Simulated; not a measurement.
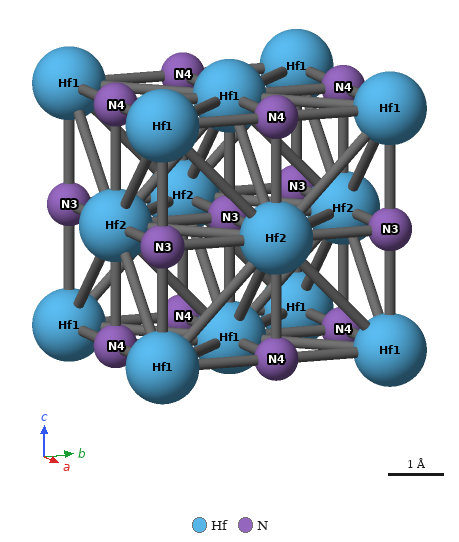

Fig. 1: The input geometry (ball-and-stick view of the cell 2 times as large as that of the calculation, set on its symmetry axes, seen slightly off an axis; atoms are numbered from 1 in the order of the input). An atom can appear more than once, as a periodic image.

## Single-point calculation, with input and output: HfN

System: HfN (Fm-3m, 4 atoms in the cell).
Method: DFT PBEsol, scalar-relativistic, plane waves, PAW, no spin polarisation.

The structure derives from an entry of the Crystallography Open Database. It belongs to a series of runs on one base structure; here: bulk in the cell of the (0 0 1) plane. Figures and captions count atoms from 1; the log counts them from 0 in places.

## Input
```yaml
crystal:
  lattice:
    - [3.1832121985, 0.0, 0.0]
    - [0.0, 3.1832121985, 0.0]
    - [0.0, 0.0, 4.501741863]
  atoms:
    - { symbol: Hf, position: [0.0, 0.0, 0.0] }
    - { symbol: Hf, position: [0.5, 0.5, 0.5] }
    - { symbol: "N", position: [0.0, 0.0, 0.5] }
    - { symbol: "N", position: [0.5, 0.5, 0.0] }
basis:
  ecutwfc: 420
kpoints:
  mp_grid: { grid: [10, 10, 8] }
hamiltonian:
  xc: pbesol
scf:
  occupations: { method: gaussian, width: 0.1 }
output:
  forces: true
  stress: true
  eigenvalues: true
```

Launch command:
```bash
dft run input.yaml --threads 4 --pin off --max-ram 11264MiB --backend cpu --events-out ev --progress --plain --runs-dir out
```

## The program's output
```
Engine: dft, x86_64-unknown-linux-gnu
Pseudopotentials: kind: paw
Pseudopotential: Hf, paw, valence charge 26, recommended cutoff 420 eV (normal), Hf.paw
Pseudopotential: N, paw, valence charge 5, recommended cutoff 420 eV (normal), N.paw
Functional definition: PBEsol
  exchange = pbesol_x
  correlation = pbesol_c
Crystal: 4 atoms, lattice volume = 45.615 Å³
Basis set: ecut = 420 eV, 903 PW (Γ), exchange–correlation on 48×48×64 points (8 copies of the dense FFT grid, shifted against one another)
Bands: 38, of which v1, the nominal top of the filled ones, is band 31 counted from 1 (30 counted from 0)
Symmetry: 32 space group operations
Space group: Fm-3m (ITA 225), of the structure as read, at distance tolerance 3.6e-5 Å
k-points: 105 of 800
Non-local potential: Hf, projectors of the file, l = 0: 3, l = 1: 2, l = 2: 2, l = 3: 3
Non-local potential: N, projectors of the file, l = 0: 2, l = 1: 2, l = 2: 1
PAW form: soft (Blöchl's): semilocal exchange-correlation on the pseudo side does not see the compensation charge
PAW frozen core: Hf, regenerated for the run's functional, and the local potential with it (the file was generated under x = pbe(κ = 0.804, μ = 0.2195149727645171), c = pbe(β = 0.06672455060314922))
PAW frozen core: N, regenerated for the run's functional, and the local potential with it (the file was generated under x = pbe(κ = 0.804, μ = 0.2195149727645171), c = pbe(β = 0.06672455060314922))
PAW one-centre angular grid: Hf, 590 points (default); XC on 64 Gauss nodes
PAW one-centre angular grid: N, 110 points (default); XC on 64 Gauss nodes
Initial density: superposition of atomic densities (neutral atoms: chi_scale 0, normalization atom), corrected by the library's trained network
Initial wavefunctions: pseudopotential atomic-orbital guess
Functional: x = pbesol(κ = 0.804, μ = 0.12345679012345678), c = pbesol(β = 0.046)
SCF iter   1: F=—  HF=-31960.495994 eV  |F-HF|=—  |Δ(HF+E_count)|=         —  Δρ=8.74e-3  dr2=3.10e-2  ethr=1.77e-3  ⟨swp⟩=4.9  Hψ=12617  notcnv=0  defer=6
preconditioner: auto → Kerker (q_TF=auto, 2.871 Å⁻¹)  [metal: Δε(μ)=0.003 eV  Ē_g=18.271 eV  σ=0.100 eV  W_gap=0.02  n_scr=20 (ndim 8)  ℏωp=41.9 eV  f_vac=0.000  D(μ)=1.78/eV (n_scr^D=14)]
SCF iter   2: F=—  HF=-31960.488069 eV  |F-HF|=—  |Δ(HF+E_count)|=   7.92e-3  Δρ=2.37e-3  dr2=1.88e-3  ethr=5.00e-5  ⟨swp⟩=2.0  Hψ=5437  notcnv=0  defer=21
SCF iter   3: F=—  HF=-31960.487665 eV  |F-HF|=—  |Δ(HF+E_count)|=   4.04e-4  Δρ=8.87e-4  dr2=2.32e-4  ethr=3.04e-6  ⟨swp⟩=2.0  Hψ=6137  notcnv=0  defer=23
SCF iter   4: F=—  HF=-31960.487639 eV  |F-HF|=—  |Δ(HF+E_count)|=   2.54e-5  Δρ=2.89e-4  dr2=2.44e-5  ethr=3.74e-7  ⟨swp⟩=2.0  Hψ=7081  notcnv=0  defer=21
SCF iter   5: F=—  HF=-31960.487567 eV  |F-HF|=—  |Δ(HF+E_count)|=   7.20e-5  Δρ=9.08e-5  dr2=2.38e-6  ethr=3.94e-8  ⟨swp⟩=2.3  Hψ=7164  notcnv=0  defer=21
SCF iter   6: F=—  HF=-31960.487570 eV  |F-HF|=—  |Δ(HF+E_count)|=   2.89e-6  Δρ=1.89e-5  dr2=1.25e-7  ethr=3.84e-9  ⟨swp⟩=2.1  Hψ=7037  notcnv=0  defer=21
SCF iter   7: F=-31960.487570 eV  HF=-31960.487570 eV  |F-HF|=1.66e-8  |Δ(HF+E_count)|=   1.20e-7  Δρ=5.22e-6  dr2=6.65e-9  ethr=1.61e-10  ⟨swp⟩=8.4  Hψ=17479  notcnv=0
SCF 1 converged in 7 iterations: F = -31960.487570 eV  dr2 = 6.65e-9
  greatest PAW one-centre occupation: 0.998 electrons in one spin orbital (limit 2), on the Hf atom at site 1 (counted from 0), in its partial waves of l = 3
SCF converged after 7 iterations
Free energy (F): -31960.487570 eV
Harris-Foulkes:  -31960.487570 eV  (|F-HF|=1.66e-8)
Internal energy: -31960.478604 eV  (E = F + TS)
E sigma→0 (E₀):  -31960.483087 eV
Entropy (-TS):   -0.008966 eV (-2.241 meV/atom)
Fermi energy:    24.005537 eV
--- Per-component energies (eV) ---
  E_band       = 373.715107
  E_kinetic    = 1114.835902
  E_local      = -9388.241183  (includes V_loc(G=0)·N_el)
  E_nonlocal   = -2385.181851
  E_hartree    = 4459.871866
  E_xc         = -718.113061
  E_vxc        = -689.167886  (∫ρ·V_xc dr)
  E_paw        = -13859.394206  (= ΣΔE_a)
  E_vpaw       = 2801.728905  (= ΣTr[D̂ρ^β])
  E_aug_tail   = 0.000186  (compensation charges beyond the density's cutoff)
  E_ewald      = -11186.814637
  E_core_change = 2.558381  (= ΣΔE_core)
  E_smearing   = -0.008966  (= −TS)
  E_closure    = -0.000000  (closes the sum)
  Σ components = -31960.487570   (vs F -31960.487570, Δ=0.00e0)
--- Forces (eV/Å), atoms counted from 1 ---
  atom   1  Hf     0.00000000    -0.00000000    -0.00000000
  atom   2  Hf     0.00000000    -0.00000000    -0.00000000
  atom   3  N      0.00000000    -0.00000000    -0.00000000
  atom   4  N      0.00000000    -0.00000000    -0.00000000
  max |Σ_I F_I| component: 1.80e-28 eV/Å
--- Stress (GPa, compression-positive) ---
       -0.343827       0.000000       0.000000
        0.000000      -0.343827       0.000000
        0.000000       0.000000       0.704276
  P = ⅓ Tr σ = 0.0055 GPa (0.055 kbar)
--- Band table (eV; the first three rows and the last of 105) ---
  k-point 0: bands = ["-38.6619", "-38.5753", "-7.8985", "-7.3896", "-7.3896", "-7.0645", "-7.0645", "-7.0630", "6.4472", "7.5457", "11.3898", "11.3898", "11.3904", "11.4265", "11.4404", "11.4404", "11.4569", "11.4820", "11.4881", "11.4881", "11.5083", "11.5303", "11.5303", "11.5305", "18.5492", "20.0568", "20.3504", "20.3504", "21.0557", "21.0557", "21.0558", "23.5660", "23.5670", "23.5670", "25.8414", "25.9155", "25.9163", "28.0937"]
  k-point 1: bands = ["-38.6586", "-38.5786", "-7.8741", "-7.3774", "-7.3774", "-7.1038", "-7.0770", "-7.0770", "6.5678", "7.5924", "11.3930", "11.3930", "11.3944", "11.4292", "11.4410", "11.4410", "11.4596", "11.4875", "11.4875", "11.4877", "11.5047", "11.5276", "11.5279", "11.5279", "18.2670", "20.1504", "20.2981", "20.3157", "20.3157", "20.8736", "20.8736", "23.3541", "23.9518", "23.9518", "25.9518", "25.9837", "26.8524", "27.9900"]
  k-point 2: bands = ["-38.6492", "-38.5880", "-7.8018", "-7.3425", "-7.3425", "-7.2152", "-7.1127", "-7.1127", "6.8883", "7.6931", "11.4017", "11.4017", "11.4086", "11.4371", "11.4412", "11.4412", "11.4673", "11.4874", "11.4874", "11.4948", "11.4994", "11.5193", "11.5210", "11.5210", "17.6516", "18.9449", "20.2355", "20.2355", "20.4267", "20.5452", "20.5452", "22.8152", "24.8656", "24.8656", "26.1824", "26.2175", "27.7071", "28.7038"]
  k-point 104: bands = ["-38.5752", "-38.5752", "-7.6494", "-7.6494", "-7.6494", "-7.6494", "-7.4279", "-7.4279", "8.1492", "8.1492", "11.4439", "11.4439", "11.4575", "11.4575", "11.4575", "11.4575", "11.4807", "11.4807", "11.4807", "11.4807", "11.5082", "11.5082", "11.5496", "11.5496", "17.7920", "17.7920", "18.4701", "18.4701", "18.4701", "18.4701", "25.1115", "25.1115", "25.1115", "25.1115", "29.5905", "29.5905", "29.6114", "29.6114"]
```

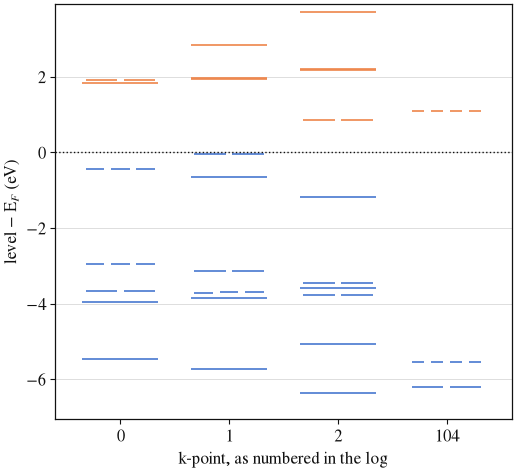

Fig. 2: Kohn–Sham levels near the Fermi level (dotted) at the few k-points that the log prints; levels within 0.02 eV of each other stand side by side. The system is metallic on the full mesh.

## Summary

- outcome: converged
- space group (tolerance 0.01 Å): Fm-3m (225)
- electrons treated: 62
- free energy: −31960.4876 eV
- Fermi energy: 24.006 eV
- gap on the k-point mesh: none (metallic)
- pressure: 0.01 GPa
- largest force (length of the vector): under 0.001 eV/Å
- hardware: 4 threads of Intel Xeon (Granite Rapids), 32 GiB of memory available, shared host
- wall time: 1.2 s (CPU time 4.1 s)
- peak memory: 0.48 GiB

Spin–orbit coupling is left out, which matters for Hf.
